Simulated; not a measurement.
# Ca: a phonon dispersion with imaginary modes

Ca, tetragonal, space group I4/mmm (No. 139), a = 4.444 Å and c = 4.089 Å. The phonons were computed with PBEsol by density-functional perturbation theory on 4 × 4 × 4 wavevectors (a plane-wave cutoff of 420 eV and 12 × 12 × 12 k-points), at the computed lattice constants.

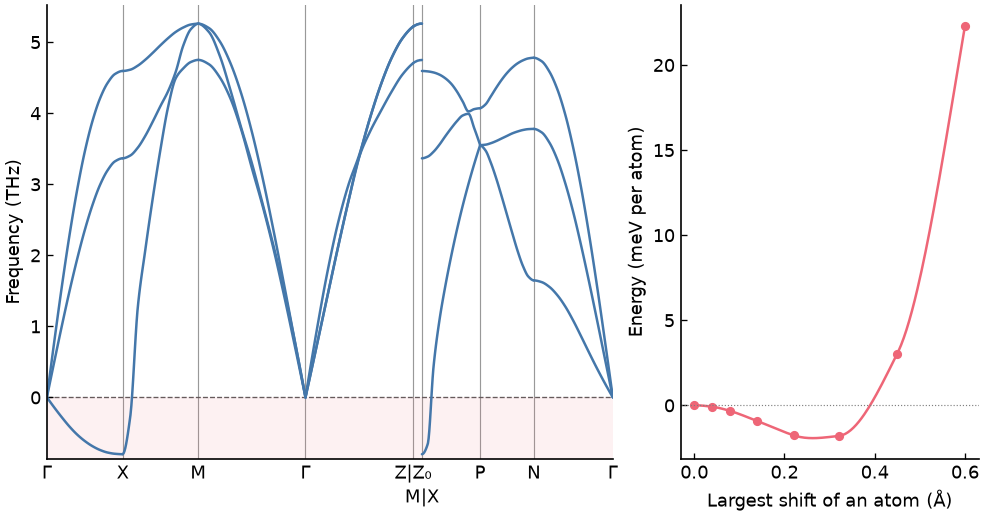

What lies below zero in the plot are imaginary frequencies. One branch dips below zero; the softest mode has 0.80i THz, at X. In the harmonic approximation the energy therefore falls when the atoms are displaced along that mode, so this structure of Ca isn't a minimum of the energy with PBEsol. The right-hand panel shows the energy as the atoms are moved along this pattern in the fixed cell: it falls to −1.8 meV per atom at a shift of about 0.32 Å and then rises again, one side of a double well. So small an imaginary frequency can change sign with the volume or the settings. Vibrations at finite temperature, which this calculation leaves out, can still hold such a structure together.

This is not the usual form of Ca, which has the space group Fm3̄m.

Measured cost: 6.7 min on 4 threads of Arm Neoverse N1, shared host (DFPT phonons, PBEsol, Ca, 1 atom, k-mesh 12×12×12, cutoff 420 eV, q-mesh 4×4×4).
